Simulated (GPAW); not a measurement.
# Y L₃ ELNES/XANES of YB2 (P6/mmm) from DFT, part 3 of 3

What does one-electron theory with a core hole give for the Y L₃ edge of YB2 (P6/mmm)?

GPAW 26.7.0; X-ray absorption from dipole matrix elements to empty bands, plane-wave PAW LDA.

So far. Step 5 (Spectrum with XCH, Y atom 1): Main maxima below 30 eV (height): 4.4 eV (3.03) and 26.6 eV (0.76).  Step 6 (Spectrum with FCH, Y atom 1): Against the first run the r.m.s. difference is 1 %. The highest intensity below 24 eV stays at 4.4 eV.

### Step 8. Spectrum with XCH, Y atom 1

A smaller cell brings the holes closer; here they are 3.3 Å apart.

Changed against the first core-hole run: supercell atoms from 24 to 6; the field's mesh follows (4×4×3 to 8×8×3).

xas.py

```python
import numpy as np
from ase import Atoms
from ase.parallel import parprint, paropen
from gpaw import GPAW, PW, FermiDirac, Mixer, MixerDif, setup_paths
from gpaw.test import gen
setup_paths.insert(0, '.')
gen('Y', name='fch2p', xcname='LDA', corehole=(2, 1, 1), write_xml=True)
from gpaw.mpi import world
world.barrier()

atoms = Atoms('Y2B4',
    cell=[[3.3042, 0, 0],
     [-1.6521, 2.86152114, 0],
     [0, 0, 7.693]],
    scaled_positions=[[0, 0, 0],
     [0, 0, 0.5],
     [0.66666667, 0.33333333, 0.25],
     [0.66666667, 0.33333333, 0.75],
     [0.33333333, 0.66666667, 0.25],
     [0.33333333, 0.66666667, 0.75]],
    pbc=True)
atoms.calc = calc = GPAW(legacy_gpaw=True, mode=PW(430), xc='LDA', setups={0: 'fch2p'},
    kpts={'size': (8, 8, 3), 'gamma': True}, occupations=FermiDirac(0.1),
    charge=-1, mixer=Mixer(0.1, 5, 50), maxiter=150,
    convergence={'density': 0.0001}, txt='scf.txt')
energy = atoms.get_potential_energy() + calc.get_reference_energy()
ef = calc.get_fermi_level()
out = dict(energy=energy, fermi=ef, forces=atoms.get_forces().tolist())
parprint(f'all-electron energy {energy:.4f} eV, Fermi level {ef:.4f} eV')
ev = np.array([[calc.get_eigenvalues(k, s) for k in range(len(calc.get_ibz_k_points()))] for s in range(calc.get_number_of_spins())])
out['homo'], out['lumo'], out['counts'] = ev[ev < ef].max(), ev[ev > ef].min(), sorted(set((ev < ef).sum((0, 2)).tolist()))
out['filled'] = (ev[:, 0] < ef).sum(1).tolist()

from ase.units import Ha
from gpaw.xas import dipole_matrix_elements
nb = int(calc.get_number_of_electrons() / 2) + 57
top, nb = nb, nb + 8 + nb // 12
nscf = calc.fixed_density(kpts={'size': (8, 8, 3), 'gamma': True}, nbands=nb,
    convergence={'bands': top, 'eigenstates': 1e-5}, maxiter=60, txt='nscf.txt')
cell = atoms.cell.array
ops = [cell.T @ U.T @ np.linalg.inv(cell.T) for U in nscf.wfs.kd.symmetry.op_scc]
E = np.arange(-6, 34, 0.1)
fwhm = np.interp(E, [4, 25], [1.5, 3.5])
Y, X, zero, highest = 0, 0, 1e9, 1e9
for spin in range(nscf.get_number_of_spins()):
    wfs = nscf.wfs
    A = dipole_matrix_elements(wfs.setups[0])
    eps = np.zeros((wfs.kd.nibzkpts, nb))
    d = np.zeros((3, A.shape[1], wfs.kd.nibzkpts, nb), complex)
    for kpt in wfs.kpt_u:
        if kpt.s == spin and 0 in kpt.P_ani:
            eps[kpt.k] = kpt.eps_n * Ha
            d[:, :, kpt.k] = (kpt.weight * wfs.nspins / 2) ** 0.5 * np.inner(A, kpt.P_ani[0])
    world.sum(eps)
    world.sum(d)
    T = np.einsum('amkn,bmkn->abkn', d, d.conj()).real
    T = sum(np.einsum('ai,ijkn,bj->abkn', R, T, R) for R in ops) / len(ops)
    empty = eps > ef
    zero, highest = min(zero, eps[empty].min()), min(highest, eps[:, top - 1].min())
    lines = [(eps, T, empty)] if spin == 0 else lines + [(eps, T, empty)]
for eps, T, empty in lines:
    f = np.einsum('aakn->akn', T).reshape(3, -1)
    x = eps.ravel() - zero
    w = np.interp(x, E, fwhm) / 2.35482
    g = np.exp(-0.5 * ((E[:, None] - x) / w) ** 2) / (w * (2 * np.pi) ** 0.5)
    Y = Y + (f * empty.ravel()) @ g.T
    X = X + (f * ~empty.ravel()) @ g.T
out.update(E=E.round(2).tolist(), xas=Y.tolist(), xes=X.tolist(), zero=zero, valid=highest - zero, nk=len(eps), nb=nb)
for i in range(0, len(E), 10):
    parprint(f'{E[i]:7.2f}', *(f'{v:10.3e}' for v in Y[:, i]))
import json
with paropen('out.json', 'w') as f:
    json.dump(out, f)
```

The run is started by

```
> OMP_NUM_THREADS=1 mpirun -n 4 gpaw python xas.py
```

Numbers of over 12 decimals in the logs are rounded to 6 here.

The log of the run:

```text
Input parameters:
  charge: -1
  convergence: {density: 0.0001}
  kpts: {gamma: True,
         size: (8, 8, 3)}
  maxiter: 150
  mixer: {backend: pulay,
          beta: 0.1,
          method: separate,
          nmaxold: 5,
          weight: 50}
  mode: {ecut: 430.0,
         name: pw}
  occupations: {fixmagmom: False,
                name: fermi-dirac,
                width: 0.1}
  setups: {0: fch2p}

Initialize ...

[...]
*d    :     0.534913
--------------------------------

Diagonalizing with gridspacing h=0.050

state   all-electron     PAW
-------------------------------
4s:      -2.317952    -2.318410
4p:      -1.537864    -1.538528
4d:      -0.465087    -0.465594
*f:                   -0.036509
-------------------------------
all-electron energy -184576.7946 eV, Fermi level 8.9302 eV
[...]
32.00  1.130e-05  1.130e-05  1.200e-05
  33.00  1.225e-05  1.225e-05  1.100e-05
[key lines of the parts left out:]
Converged after 17 iterations.
Dipole moment: (-0.000000, -0.000000, -0.000000) |e|*Ang
Free energy:    -55.886446
Fermi level: 8.93019
```

Run time: 14 s. Hardware: 4 MPI ranks of Arm Neoverse V2, shared host; peak memory 0.23 GiB; 54 s of CPU time.

These settings depart from the first run's and aren't meant as converged.

Against the first run the r.m.s. difference is 11 %. The highest intensity below 24 eV goes from 4.4 eV (3.03) to 4.0 eV (3.20).

```csv
E (eV),first run,this run
-2.0,0.00,0.00
-0.5,0.17,0.19
1.0,0.66,0.70
2.5,1.72,1.99
4.0,2.96,3.20
5.5,2.38,2.10
7.0,1.37,1.22
8.5,0.78,0.76
10.0,0.64,0.69
11.5,0.56,0.48
13.0,0.35,0.31
14.5,0.31,0.31
16.0,0.41,0.41
17.5,0.49,0.48
19.0,0.48,0.49
20.5,0.45,0.49
22.0,0.53,0.58
23.5,0.63,0.65
25.0,0.71,0.66
26.5,0.76,0.66
28.0,0.73,0.69
29.5,0.67,0.68
31.0,0.60,0.60
```

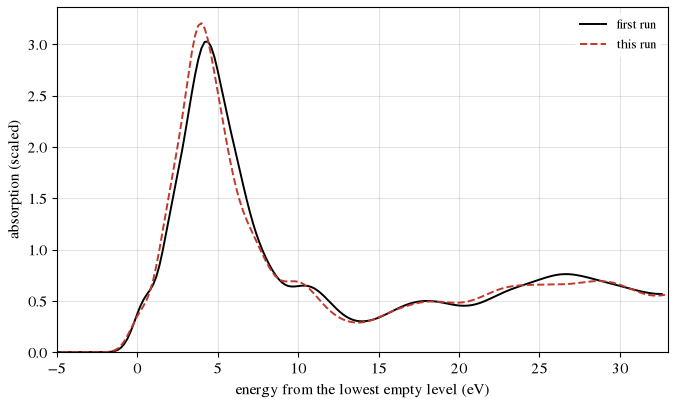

This run beside the first core-hole run.

### Step 9. With and without the hole

Both curves are counted from their own zero, so only the shift of weight within the empty states shows.

```csv
E (eV),no hole,XCH
-2.0,0.00,0.00
-1.0,0.02,0.04
0.0,0.21,0.37
1.0,0.30,0.66
2.0,0.38,1.32
3.0,0.76,2.15
4.0,1.14,2.96
5.0,1.75,2.75
6.0,2.31,2.03
7.0,2.45,1.37
8.0,2.15,0.92
9.0,1.60,0.68
10.0,1.16,0.64
11.0,1.04,0.62
12.0,0.88,0.48
13.0,0.60,0.35
14.0,0.42,0.30
15.0,0.40,0.34
16.0,0.45,0.41
17.0,0.53,0.48
18.0,0.58,0.50
19.0,0.58,0.48
20.0,0.54,0.45
21.0,0.52,0.47
22.0,0.55,0.53
23.0,0.62,0.60
24.0,0.67,0.65
25.0,0.72,0.71
26.0,0.78,0.75
27.0,0.81,0.76
28.0,0.81,0.73
29.0,0.81,0.69
30.0,0.80,0.64
31.0,0.77,0.60
32.0,0.72,0.57
```

With each curve scaled to its own mean, the area from −2 to 6 eV with the hole is 11.3 against 5.7, and the centre of weight from −1 to 20 eV moves by -1.8 eV: the hole pulls the absorber's empty states down.

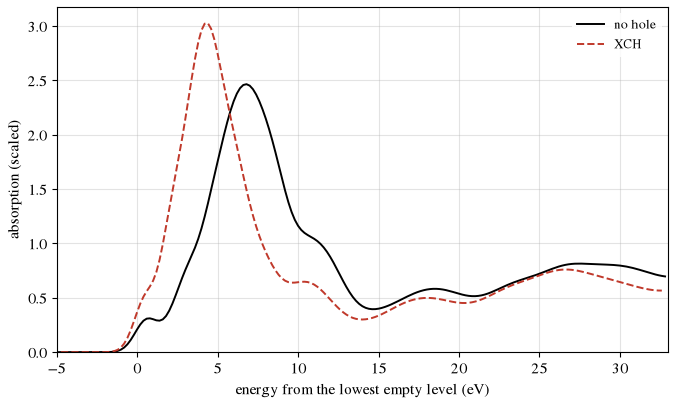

The Y L₃ edge with and without the core hole, each from its own zero; the highest intensity below 24 eV lies at 4.4 eV with the hole.

### Step 10. Summary of results

```
absorber and edge             : Y L₃, atom 1 of the ground-state input (counted from 1)
surroundings                  : 12 B at 2.71 Å (12-fold, site symmetry 6/mmm)
highest intensity below 24 eV : 4.4 eV above the zero, height 3.03
```

**Reading.** The Y L₃ edge of atom 1, with 12 B at 2.71 Å (12-fold, site symmetry 6/mmm), has its highest intensity of the first 24 eV at 4.4 eV above the zero, 3.0 times the mean level of the first 20 eV (Gaussian full width 1.5 eV up to 4 eV, rising linearly to 3.5 eV at 25 eV). With each curve scaled to its own mean, the area from −2 to 6 eV with the hole is 11.3 against 5.7, and the centre of weight from −1 to 20 eV moves by -1.8 eV: the hole pulls the absorber's empty states down. Changing the core hole to FCH alters the shape by 1 % r.m.s., so the result is insensitive to this choice. A cell with holes 3.3 Å apart changes the curve by 11 % r.m.s. (6 % after the best shift). At the Y L₃ edge of atom 1 polarisation matters most near 4.2 eV, where the curves differ by 0.3 on this scale. Only the L₃ part is meant: spin–orbit coupling of the core level isn't computed and the L₂ copy isn't added. The mesh is coarse (0.27 Å⁻¹ between points), so small maxima may be mesh ripples. The structure is a published determination, not relaxed.

[Banner, clock and machine lines of the logs are left out without a mark of their own.]

[Logs are printed without paths, hosts, clocks, repeated set-up lines and the standing remarks that a program may print on its own settings, such as how far it seeks lower states.]

[Hosts, paths, dates, database ids (printed as entryN), source tags and the programs' standing remarks are cut or masked in the printed files.]

[Lists of maxima count a maximum above −3 eV only where it reaches 4 % of the highest in the window and stands out from its surroundings by 2 % of it (1.5 % where it reaches 55 %); shoulders and weaker maxima are passed over, and of the rest the first, up to two pre-edge ones and the few strongest are named.]
